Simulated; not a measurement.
## Single-point calculation of CH3BO

System: CH3BO.
Method: RHF-CCSD(T), frozen core/def2-TZVPP.

The geometry is a minimum found at another level. The geometry comes from this level: PBE0-D4/def2-TZVP.

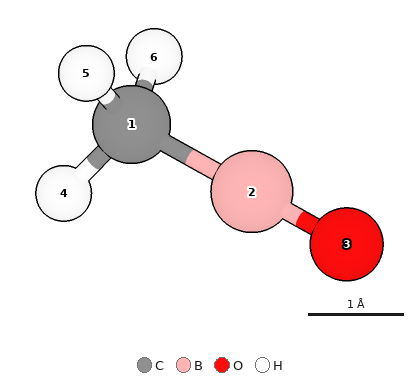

*The input geometry (ball-and-stick view, seen at a tilt; atoms are numbered from 1 in the order of the input).*

Bond lengths as drawn: B–C 1.53 Å, B–O 1.20 Å and C–H 1.09 Å.

Input
```yaml
crystal:
  periodic: [false, false, false]
  atoms:
    - {symbol: C, position_ang: [-0.358814, 0.312146, -0.207904]}
    - {symbol: B, position_ang: [0.697962, -0.607198, 0.404477]}
    - {symbol: O, position_ang: [1.530178, -1.331159, 0.886634]}
    - {symbol: H, position_ang: [-1.099171, 0.596648, 0.542333]}
    - {symbol: H, position_ang: [0.104365, 1.220774, -0.597503]}
    - {symbol: H, position_ang: [-0.874510, -0.191211, -1.028037]}
basis:
  gaussian: {orbitals: def2-TZVPP}
correlation: {method: ccsd_t}
```

Machine: 2 threads of Arm Neoverse V1, 95 GiB of memory available, shared host.

Launched with:
```bash
dft run in.yaml --threads 2 --pin off --events-out ev --progress --plain --max-ram 4352MiB
```

Output
```
Functional definition: HF
  name "HF"
  cite "Fock, Z. Phys. 61, 126 (1930) doi:10.1007/BF01340294"
  parent pbe
  exchange = exact_x
  correlation = 0
817 factors; integrals over basis functions are off by at most 9.2e-4 eV
mean field evaluation 1: about -3786.0829 eV, gradient 4.4e1 eV
mean field evaluation 2: about -3786.0844 eV, gradient 4.4e1 eV
mean field evaluation 4: about -3790.0222 eV, gradient 3.7e0 eV
mean field evaluation 8: about -3790.0762 eV, gradient 6.8e-2 eV
mean field evaluation 16: about -3790.0675 eV, gradient 1.3e0 eV
mean field -3790.07617188 eV, -139.2827303105 hartree, gradient 1.3e-6 eV, S^2 0.000000; 0 other end points of the search recorded, 0 dependent functions left out
3 core orbitals not correlated: weight in the atoms' cores, before any rotation towards them, 1.000 or more for the frozen orbitals, at most 0.000 for the correlated occupied ones
reference -3790.07617188 eV, -139.2827303105 hartree; 8, 8 occupied and 124, 124 virtual orbitals, 817 factors
second order -13.60572637 eV of doubles, -0.00000000 eV of singles
cycle   1  -13.55248523 eV  change    5.3e-2 eV  update   9.8e-2
cycle   2  -13.90724227 eV  change   -3.5e-1 eV  update   3.2e-2
cycle   3  -14.01496283 eV  change   -1.1e-1 eV  update   1.6e-2
cycle   4  -14.00395034 eV  change    1.1e-2 eV  update   3.8e-3
cycle   5  -14.00381037 eV  change    1.4e-4 eV  update   1.3e-3
cycle   6  -14.00406648 eV  change   -2.6e-4 eV  update   3.3e-4
cycle   7  -14.00391658 eV  change    1.5e-4 eV  update   1.1e-4
cycle   8  -14.00392547 eV  change   -8.9e-6 eV  update   3.6e-5
cycle   9  -14.00393810 eV  change   -1.3e-5 eV  update   1.2e-5
perturbative correction -0.58092444 eV, -0.0213485795 hartree
Total energy: -3804.66103441 eV, -139.8187141228 hartree
```

Results in brief

```csv
quantity,value
outcome,converged
total energy,−3804.6610 eV
mean-field energy,−3790.0762 eV
CCSD correlation,−14.0039 eV
(T) correction,−0.5809 eV
T1 diagnostic,0.016
SCF solution under orbital rotations,stable
wall time,6 s (CPU time 11 s)
peak memory,0.56 GiB
```
